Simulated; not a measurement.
# O_i (6-fold void) (+1) in a 56-atom cell of Na2MoO4 (Fd-3m), part 2 of 2

Aim: the structure, spin and electronic states of O_i (6-fold void) in Na2MoO4 (Fd-3m) with charge +1. The model is a cell of 56 host atoms with 1 O put in.

Plane-wave PAW DFT, PBEsol and r2SCAN; relaxation and single points of a defect supercell at fixed charge in a uniform background.

So far: The structure; Relaxing the atoms, PBEsol.

**2. Relaxing the atoms, PBEsol (continued)**

Level of this step: plane-wave PAW DFT, PBEsol; relaxation of all atoms of a defect supercell at fixed charge in a uniform background.

Relaxation path (22 of 29):

| step | energy less that of the first step (eV) | largest force component (eV/Å) |
| --- | --- | --- |
| 1 | 0.0000 | 5.0851 |
| 2 | -1.6226 | 1.7186 |
| 4 | -2.0663 | 0.5909 |
| 5 | -2.4218 | 1.2410 |
| 6 | -2.8474 | 1.4999 |
| 8 | -3.3818 | 1.0040 |
| 9 | -3.7120 | 1.5123 |
| 10 | -3.9494 | 2.5799 |
| 12 | -4.4157 | 0.3526 |
| 13 | -4.4524 | 0.3432 |
| 14 | -4.4854 | 0.2797 |
| 16 | -4.5010 | 0.1370 |
| 17 | -4.5059 | 0.0292 |
| 18 | -4.5066 | 0.1615 |
| 20 | -4.5062 | 0.1312 |
| 21 | -4.5092 | 0.0140 |
| 22 | -4.5097 | 0.0394 |
| 24 | -4.5099 | 0.0348 |
| 25 | -4.5100 | 0.0208 |
| 26 | -4.5099 | 0.0367 |
| 28 | -4.5099 | 0.0371 |
| 29 | -4.5100 | 0.0039 |

Relaxation steps 16, 20, 23, 26, 28 were tried and not accepted.

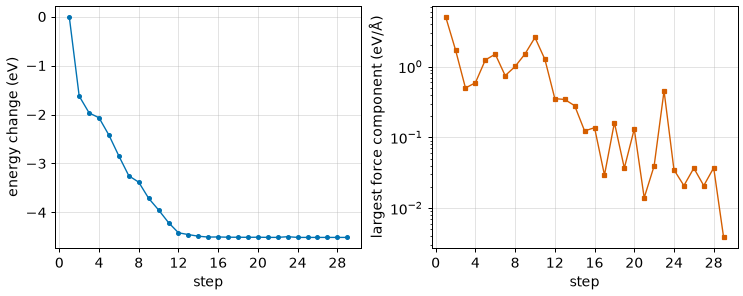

Energy and largest force along the relaxation.

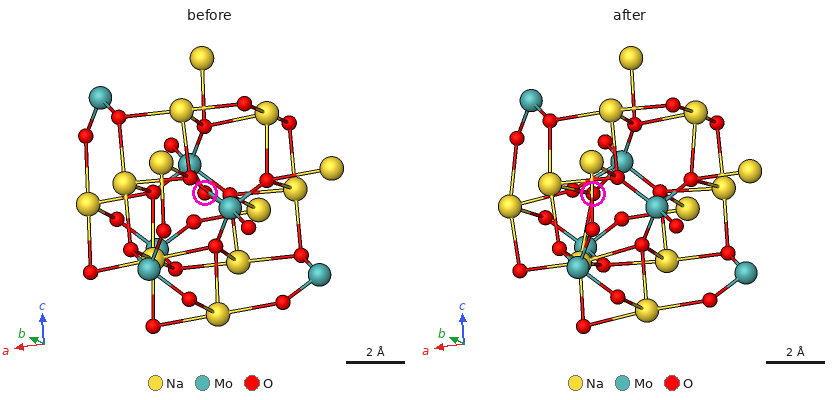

Before and after: the atoms that start within 5 Å of the centre. O57, which moves most, is ringed if it is among them.

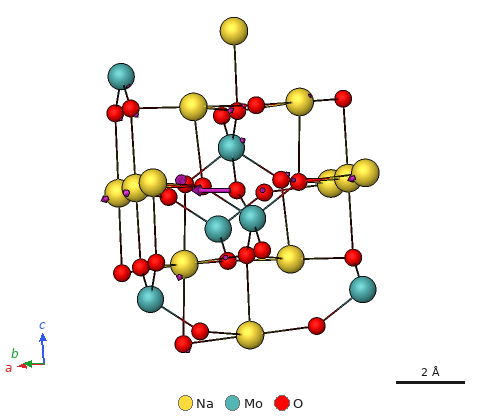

Displacements in the relaxation from the typed sites near the centre, scaled, the mean shift taken out; the longest in the cell stands for 1.41 Å.

The atoms that moved most (Å, from the sites as typed, ahead of the random displacement, the mean shift of all atoms taken out):

| atom | dx | dy | dz | length |
| --- | --- | --- | --- | --- |
| O57 | 1.379 | 0.259 | 0.090 | 1.406 |
| O36 | 0.478 | -0.398 | 0.190 | 0.650 |
| Na16 | 0.256 | 0.087 | -0.093 | 0.286 |
| Na8 | 0.039 | 0.242 | -0.088 | 0.261 |
| O39 | -0.185 | -0.096 | 0.111 | 0.237 |
| Na4 | 0.042 | 0.082 | -0.197 | 0.218 |
| Mo20 | -0.130 | -0.102 | 0.095 | 0.190 |
| O43 | -0.059 | 0.125 | 0.032 | 0.141 |

The largest force component ends at 0.0039 eV/Å, within the tolerance of 0.02 eV/Å. The energy fell by 4.51 eV, counted from the randomly displaced start.

Neighbours of O57 at the end:

| atom | distance (Å) |
| --- | --- |
| O36 | 1.369 |
| Mo20 | 2.093 |
| Na8 | 2.370 |
| Na4 | 2.472 |
| O26 | 2.565 |
| O54 | 2.628 |
| O30 | 2.855 |
| O49 | 2.955 |

Among the atoms that came to bonding distance: O36–O57 1.37 Å (from 1.98).

**3. Single point**

Defect states can disperse in a cell of this size, so the energy is taken again at a 2×2×2 shifted mesh, on the relaxed structure. This run also reports how far each state near the gap is spread, and the spin density at the nuclei.

The sampling is now a 2×2×2 shifted mesh.

File qp1_M1.point/input.yaml:

```yaml
crystal:
  checkpoint: "../qp1_M1.relax.run"
  host: checkpoint
total_charge: 1
basis:
  ecutwfc: 420
  xc_grid: 2
hamiltonian:
  xc: pbesol
kpoints:
  mp_grid: { grid: [2, 2, 2], shift: [0.5, 0.5, 0.5] }
magnetization:
  spin_polarized: true
  initial_magnetization: 1
  spin_locking: { lock_magnetization: hard }
scf:
  occupations: { method: fermi_dirac, width: 0.01 }
  max_iter: 100
output:
  forces: true
  eigenvalues: true
  charged_corrections:
    epsilon: 2.94
    static_epsilon: 6.43
    defect_position: [0.397476, 0.625, 0.352524]
  eigenstates: { localisation: true }
  populations: true
  efg: {}
checkpoint:
  read: "../qp1_M1.relax.run"
  write: "../qp1_M1.point.run"
  compress: false
  write_wavefunctions: false
  write_every: 100000
```

The run is started by

```
> dft run input.yaml --threads 4 --pin off --max-ram 7536MiB --backend cpu --events-out ev --progress --plain --runs-dir out
```

Numbers of over 12 decimals in the logs are rounded to 6 here.

The log of the run:

```text
[...]
crystal.checkpoint: the structure is that of <dir>, a `relax` run, at its step 29: its result, under pbesol at a charge of 1 e; 57 atoms read, 0 with a starting moment; crystal.structure_sha256 for this input is
Mo: output.efg is read without spin–orbit coupling, which moves field gradients at and beside such atoms by some per cent and up to a factor of two; PAW files take it under magnetization.noncollinear and magnetization.spin_orbit
[...]
Crystal: 57 atoms, lattice volume = 750.032 Å³
Basis set: ecut = 420 eV, 14771 PW (Γ), exchange–correlation on 128×128×128 points (8 copies of the dense FFT grid, shifted against one another)
Bands: 284, of which v1, the nominal top of the filled ones, is band 227 counted from 1 (226 counted from 0)
Symmetry: 1 space group operations
[...]
k-points: 4 of 8 (time reversal used)
[...]
Stability of the state it starts from, as read at its close in the collinear treatment: not read negative (Ritz values of 1 − χ₀K, real part plus size of imaginary part, from 0.96 to 1.0, by its mixing steps under no symmetry); [...]
Starting moments: Σ|m| = 1 μB on 57 of 57 sites; this step starts from the density that it was given
[...]
iter 1 solved again at ethr=2.05e-7 eV; its pass at ethr=3.10e-3 eV (dr2=9.29e-4 eV) is discarded
[...]
SCF iter   8: F=-81337.635480 eV  HF=-81337.635480 eV  |F-HF|=1.78e-9  |Δ(HF+E_count)|=   1.94e-9  Δρ=6.09e-7 (↑6.09e-7 ↓5.37e-7)  dr2=6.56e-9  dr2_m=5.53e-10  M=1.000 μB ∫|m|=1.133 μB  ethr=1.23e-11  ⟨swp⟩=3.0  Hψ=4816  notcnv=0
SCF 1 converged in 8 iterations: F = -81337.635480 eV  dr2 = 6.56e-9
[...]
SCF converged after 8 iterations
[...]
Magnetization: 1.0000 μB (227.0000 up, 226.0000 down)
Absolute magnetization: 1.1344 μB (∫|ρ↑−ρ↓|, with the PAW one-centre terms)
[...]
Per-site moments (μB) at R_I (Å): [(3.146130608960661e-5, 0.973948), (0.000181883, 0.964740), (1.7263815010168109e-6, 0.964148), [... 54 left out ...]
Free energy (F): -81337.635480 eV
[...]
Internal energy: -81337.635480 eV  (E = F + TS)
E sigma→0 (E₀):  -81337.635480 eV
Fermi energy:    4.695721 (↑ 6.074671, ↓ 4.691109) eV
[...]
--- Forces (eV/Å), atoms counted from 1 ---
  atom   1  Na     0.00150508     0.00157249    -0.00158988
  atom   2  Na    -0.00331476    -0.00047576     0.00296316
  [... 1 atom left out ...]
  atom   4  Na    -0.00005710    -0.00010810    -0.00224535
  [... 15 atoms left out ...]
  atom  20  Mo     0.00156108    -0.00232681     0.01438515
  [... 1 atom left out ...]
  atom  22  Mo    -0.01051592    -0.02718697    -0.02578205
  [... 3 atoms left out ...]
  atom  26  O      0.01381067     0.01576650     0.01396003
  [... 3 atoms left out ...]
  atom  30  O      0.00069346    -0.00104261    -0.00566901
  [... 5 atoms left out ...]
  atom  36  O     -0.00586664     0.02104139     0.01297612
  [... 5 atoms left out ...]
  atom  42  O      0.00217038     0.00254409     0.00067319
  [... 6 atoms left out ...]
  atom  49  O      0.00013859    -0.00116085    -0.00022698
  [... 4 atoms left out ...]
  atom  54  O     -0.00397510     0.01359921     0.01492841
  [... 2 atoms left out ...]
  atom  57  O      0.00705693    -0.02394587    -0.01577986
  max |Σ_I F_I| component: 2.13e-4 eV/Å
--- PAW observables at the nuclei: V_zz in 10²¹ V/m², potentials from the cell's mean, atoms counted from 1 ---
  [... 6 lines on atoms farther from the defect left out ...]
  atom   4  Na V_zz =    +0.992330   η = 0.5829   by run symmetry: allowed
            electrostatic potential = -978.947237 V   contact ρ = 5876.093976 e/Å³   contact ρ_s (e/Å³): all electrons -0.011795, valence -0.011453
  [... 30 lines on atoms farther from the defect left out ...]
  atom  20  Mo V_zz =   -13.949440   η = 0.7428   by run symmetry: allowed
[...]
atom  22  Mo V_zz =    -2.181667   η = 0.3506   by run symmetry: allowed
[...]
atom  26  O  V_zz =    +1.986399   η = 0.7179   by run symmetry: allowed
[...]
atom  30  O  V_zz =    -2.828337   η = 0.2861   by run symmetry: allowed
[...]
atom  36  O  V_zz =   +20.350885   η = 0.3668   by run symmetry: allowed
[...]
atom  42  O  V_zz =    +2.079574   η = 0.1310   by run symmetry: allowed
[...]
atom  49  O  V_zz =    -3.483058   η = 0.7903   by run symmetry: allowed
[...]
atom  54  O  V_zz =    -2.194445   η = 0.5036   by run symmetry: allowed
[...]
atom  57  O  V_zz =   +21.407864   η = 0.4421   by run symmetry: allowed
[...]
--- Charged-cell corrections in eV (Makov–Payne, q = +1.000 e, ε = 2.940 of the electrons, 6.430 with the ions) ---
[...]
E_corr1          = +0.764750  (monopole, q²α_M/2εL)
  F Makov-Payne    = n/a  (the rows are of the electrons' constant alone; dft place-levels tells what screens the charge)
[...]
--- Band table (eV; the first three rows and the last of 8) ---
[...]
[... further k-points left out ...]
--- Löwdin populations: 57 sites ---
  site symbol       q [e]    m [muB]
     0     Na      8.2515    -0.0001
     1     Na      8.2529     0.0001
  [... 1 atom left out ...]
     3     Na      8.2530    -0.0012
  [... 15 atoms left out ...]
    19     Mo     12.3953    -0.0169
  [... 1 atom left out ...]
    21     Mo     12.4072    -0.0130
  [... 3 atoms left out ...]
    25      O      6.6732     0.0363
  [... 3 atoms left out ...]
    29      O      6.5963     0.0031
  [... 5 atoms left out ...]
    35      O      6.1953     0.3704
  [... 5 atoms left out ...]
    41      O      6.6942     0.0007
  [... 6 atoms left out ...]
    48      O      6.5849    -0.0025
  [... 4 atoms left out ...]
    53      O      6.6754     0.0812
  [... 2 atoms left out ...]
    56      O      6.2146     0.4165
  spilling = 0.004586 (of n_electrons = 453.000000)
```

It took 3.7 min on 4 threads of Arm Neoverse N1, shared host; peak memory 4.3 GiB.

Under PBEsol at a 2×2×2 shifted mesh the largest force component on this structure is 0.03 eV/Å.

From eigenstates.tsv, first k-point; energies on the run's zero. The participation number counts the atoms that a state is spread over, of 57; bands count from 0.

| spin | band | energy (eV) | occupation | participation | largest share on | share |
| --- | --- | --- | --- | --- | --- | --- |
| down | 220 | 4.233 | 1.00 | 21.5 | O37 | 0.09 |
| down | 221 | 4.263 | 1.00 | 21.0 | O25 | 0.11 |
| down | 222 | 4.274 | 1.00 | 15.2 | O25 | 0.15 |
| down | 223 | 4.309 | 1.00 | 21.7 | O52 | 0.10 |
| down | 224 | 4.321 | 1.00 | 17.3 | O53 | 0.12 |
| down | 225 | 4.324 | 1.00 | 19.0 | O41 | 0.11 |
| down | 226 | 5.051 | 0.00 | 3.8 | O57 | 0.38 |
| down | 227 | 7.839 | 0.00 | 3.0 | Mo20 | 0.54 |
| down | 228 | 8.272 | 0.00 | 3.1 | Mo20 | 0.53 |
| down | 229 | 8.732 | 0.00 | 4.8 | Mo20 | 0.42 |
| down | 230 | 8.847 | 0.00 | 7.2 | Mo22 | 0.34 |
| up | 221 | 4.246 | 1.00 | 23.8 | O45 | 0.09 |
| up | 222 | 4.263 | 1.00 | 20.5 | O25 | 0.10 |
| up | 223 | 4.281 | 1.00 | 17.6 | O25 | 0.15 |
| up | 224 | 4.306 | 1.00 | 20.4 | O25 | 0.12 |
| up | 225 | 4.318 | 1.00 | 17.6 | O53 | 0.11 |
| up | 226 | 4.337 | 1.00 | 23.7 | O51 | 0.10 |
| up | 227 | 7.808 | 0.00 | 3.0 | Mo20 | 0.54 |
| up | 228 | 8.251 | 0.00 | 3.1 | Mo20 | 0.53 |
| up | 229 | 8.699 | 0.00 | 4.3 | Mo20 | 0.44 |
| up | 230 | 8.832 | 0.00 | 5.8 | Mo22 | 0.38 |
| up | 231 | 8.847 | 0.00 | 7.9 | Mo22 | 0.32 |

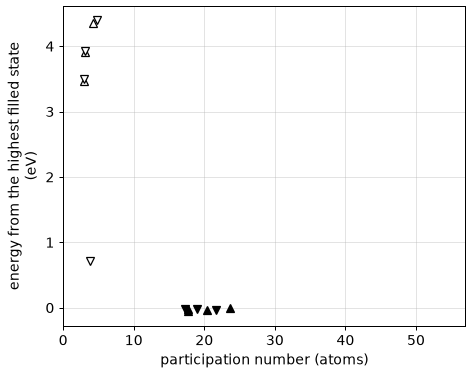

States next to the filling edge at the first k-point: energy against spread. Filled marks are occupied, open marks empty; triangles up and down are the spins.

Under PBEsol at the first k-point of a 2×2×2 shifted mesh, the highest filled state is spin up, spread over 24 of 57 atoms, and the lowest empty one, 0.71 eV above it, is spin down, spread over 4 of 57 atoms.

Valence electrons by atom (Löwdin), nearest atoms first, with the excess over far atoms of the same element, which can also hold differences between inequivalent host sites (the log counts sites from 0):

| atom | distance from the centre (Å) | electrons | excess |
| --- | --- | --- | --- |
| O57 | 1.40 | 6.215 | -0.480 |
| O54 | 1.97 | 6.675 | -0.019 |
| Mo22 | 1.99 | 12.407 | -0.003 |
| Mo20 | 2.05 | 12.395 | -0.015 |
| O26 | 2.22 | 6.673 | -0.021 |
| O49 | 2.27 | 6.585 | -0.110 |
| O42 | 2.27 | 6.694 | 0.000 |
| O30 | 2.46 | 6.596 | -0.098 |

The largest moments in the atoms' spheres: O57 0.27, O36 0.25, O54 0.07, O56 0.05, O26 0.03, O27 0.03 μB.

Contact couplings A = (2/3) μ0 ge μB gN μN ρs / (2S h), for each element's most abundant magnetic isotope:

| atom | isotope | distance from the centre (Å) | contact spin density (e/Å³) | A (MHz) |
| --- | --- | --- | --- | --- |
| O57 | 17O | 1.40 | 0.160 | -14.4 |
| O36 | 17O | 2.53 | 0.150 | -13.5 |
| Mo20 | 95Mo | 2.05 | -0.215 | 9.3 |
| O54 | 17O | 1.97 | 0.0678 | -6.1 |
| O56 | 17O | 4.86 | 0.0557 | -5.0 |
| Mo22 | 95Mo | 1.99 | -0.0659 | 2.9 |
| O26 | 17O | 2.22 | 0.0233 | -2.1 |
| Na8 | 23Na | 3.28 | -0.0119 | -2.1 |
| Na4 | 23Na | 3.09 | -0.0118 | -2.1 |
| O27 | 17O | 4.83 | 0.0225 | -2.0 |

**4. Levels and charges at this geometry, r2SCAN**

r2SCAN on the same structure is run to see how far the result rests on the functional, though not on the errors that semilocal functionals share; the sampling changes too, to one point at (¼, ¼, ¼), so differences hold both changes. This run also reports how far each state near the gap is spread, and the spin density at the nuclei.

The sampling is now one point at (¼, ¼, ¼).

qp1_M1.r2scan/input.yaml, as its differences from qp1_M1.point/input.yaml of step 3:

```diff
@@ -5,8 +5,8 @@
 basis:
-  ecutwfc: 420
+  ecutwfc: 500
   xc_grid: 2
 hamiltonian:
-  xc: pbesol
+  xc: r2scan
 kpoints:
-  mp_grid: { grid: [2, 2, 2], shift: [0.5, 0.5, 0.5] }
+  mp_grid: { grid: [1, 1, 1], shift: [0.25, 0.25, 0.25] }
 magnetization:
@@ -29,4 +29,3 @@
 checkpoint:
-  read: "../qp1_M1.relax.run"
-  write: "../qp1_M1.point.run"
+  write: "../qp1_M1.r2scan.run"
   compress: false
```

The log of the run:

```text
[...]
Warning: This run holds its total moment fixed (magnetization.spin_locking.lock_magnetization: hard) and mixes its density by anderson or broyden (scf.mixing.algorithm, typed or taken by auto). [...]
[...]
Crystal: 57 atoms, lattice volume = 750.032 Å³
Basis set: ecut = 500 eV, 19093 PW (Γ), exchange–correlation on 144×144×144 points (8 copies of the dense FFT grid, shifted against one another)
Bands: 284, of which v1, the nominal top of the filled ones, is band 227 counted from 1 (226 counted from 0)
Symmetry: 1 space group operations
[...]
k-points: 1
[...]
Starting moments: Σ|m| = 1 μB on 2 of 57 sites
[...]
atom  57  O  V_zz =   +22.092610   η = 0.5694   by run symmetry: allowed
[...]
E_corr1          = +0.764750  (monopole, q²α_M/2εL)
[...]
--- Band table (eV) ---
[...]
--- Löwdin populations: 57 sites ---
  site symbol       q [e]    m [muB]
     0     Na      8.2340    -0.0000
     1     Na      8.2354    -0.0001
  [... 1 atom left out ...]
     3     Na      8.2359    -0.0016
[...]
19     Mo     12.2782    -0.0212
  [... 1 atom left out ...]
    21     Mo     12.2929    -0.0155
[...]
25      O      6.7172     0.0269
[...]
29      O      6.6285     0.0009
[...]
35      O      6.2007     0.4015
  [... 5 atoms left out ...]
    41      O      6.7350     0.0005
  [... 6 atoms left out ...]
    48      O      6.6169    -0.0058
  [... 4 atoms left out ...]
    53      O      6.7201     0.0744
  [... 2 atoms left out ...]
    56      O      6.2129     0.4542
  spilling = 0.004529 (of n_electrons = 453.000000)
[key lines of the parts left out:]
SCF converged after 17 iterations
Magnetization: 1.0000 μB (227.0000 up, 226.0000 down)
Free energy (F): -82364.980469 eV
Fermi energy:    4.518885 (↑ 5.868723, ↓ 4.516065) eV
```

Run time: 3.2 min. Hardware: 4 threads; peak memory 3.2 GiB; 12 min of CPU time.

Under r2SCAN at one point at (¼, ¼, ¼) the largest force component on this structure is 0.36 eV/Å, so it isn't at rest in these settings.

Under r2SCAN at one point at (¼, ¼, ¼), the highest filled state is spin down, spread over 18 of 57 atoms, and the lowest empty one, 1.02 eV above it, is spin down, spread over 3 of 57 atoms.

The largest moments in the atoms' spheres: O57 0.31, O36 0.28, O54 0.06, O56 0.05, O26 0.02, O27 0.02 μB.

Isotropic hyperfine couplings from the contact spin densities (Fermi contact term with core polarisation, no dipolar part), the largest:

| atom | isotope | distance from the centre (Å) | contact spin density (e/Å³) | A (MHz) |
| --- | --- | --- | --- | --- |
| O57 | 17O | 1.40 | 0.513 | -46.1 |
| O36 | 17O | 2.53 | 0.466 | -41.9 |
| Mo20 | 95Mo | 2.05 | -0.259 | 11.3 |
| O54 | 17O | 1.97 | 0.115 | -10.3 |
| O56 | 17O | 4.86 | 0.0869 | -7.8 |

**5. Outcome**

```
charge                                                                     : +1
total moment                                                               : 1.00 μB, locked in the input
energy gained in the first finished relaxation of this state as set up     : 4.51 eV, from the start as set up
largest displacement from the places given at the start (PBEsol)           : 1.41 Å
neighbours of O57 (PBEsol)                                                 : O 1.37, Mo 2.09, Na 2.37, Na 2.47, O 2.56, O 2.63 Å
highest filled state at the first k-point (PBEsol, 2×2×2 shifted mesh)     : spin up, spread over 24 of 57 atoms
lowest empty state at the first k-point (PBEsol, 2×2×2 shifted mesh)       : 0.71 eV above it, spin down, spread over 4 of 57 atoms
largest moment in an atom's sphere (PBEsol, 2×2×2 shifted mesh)            : 0.27 μB on O57
largest contact hyperfine coupling (PBEsol, 2×2×2 shifted mesh)            : -14.4 MHz (17O, O57)
highest filled state at the first k-point (r2SCAN, one point at (¼, ¼, ¼)) : spin down, spread over 18 of 57 atoms
lowest empty state at the first k-point (r2SCAN, one point at (¼, ¼, ¼))   : 1.02 eV above it, spin down, spread over 3 of 57 atoms
largest moment in an atom's sphere (r2SCAN, one point at (¼, ¼, ¼))        : 0.31 μB on O57
```

What this shows: At charge +1 the cell relaxes by 4.51 eV from its start (a figure that depends in part on that start) in its first finished relaxation; after the last one (PBEsol) atoms stand up to 1.41 Å from the places given at the start; at the first k-point (PBEsol, 2×2×2 shifted mesh) the highest filled state is spread over 24 of 57 atoms and the lowest empty one lies 0.71 eV above it. The energy fell by 4.510 eV from the randomly displaced start; against the sites as typed, O57 ends farthest off, by 1.41 Å, once the mean shift is taken out. O57 ends 1.40 Å from where it was put, so the defect's name tells the start alone. What this leaves open (PBEsol results): PBEsol makes the gap too small and tends to spread out bound carriers.

[Logs are printed without paths, hosts, clocks, repeated set-up lines and the standing remarks that a program may print on its own settings, such as how far it seeks lower states.]

[Hosts, paths, dates, database ids (printed as entryN), source tags and the programs' standing remarks are cut or masked in the printed files.]

[A defect's name tells the site on which it was built; relaxed atoms can leave that site.]

[For some hosts the program warned that the k-mesh of the response run may be too coarse for force constants and the static dielectric constant; such warnings are not shown here.]
